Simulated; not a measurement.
# Relaxation around a Cl vacancy in AgCl

A Cl vacancy in AgCl, a crystal with space group Fm3̄m: neutral, in a supercell of 53 atoms whose total spin moment was set to 1 μB. The atoms were relaxed with r²SCAN.

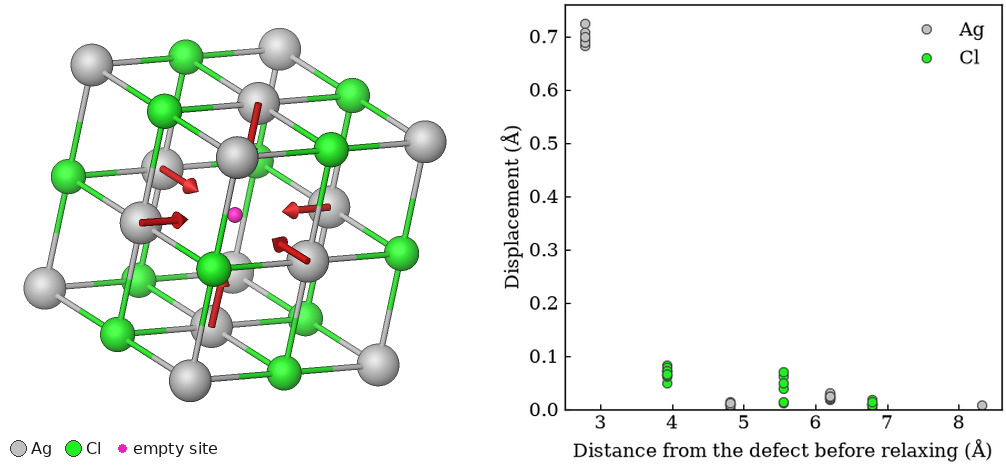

Left: the surroundings of the defect before relaxing, with arrows 2 times as long as the displacements. Right: how far each atom moves.

The nearest neighbours of the empty site are six Ag. Their distance from it shrinks from 2.77 to 2.07 Å on average. The largest displacement is 0.72 Å; beyond 5.9 Å, half the shortest distance between a defect and its periodic image, no atom moves by more than 0.04 Å.

Run time: 11 min on 4 threads of Arm Neoverse V2, shared host (relaxation of atoms, r2SCAN, spin-polarised, Ag27Cl26, 53 atoms, k-mesh 1×1×1, cutoff 500 eV).
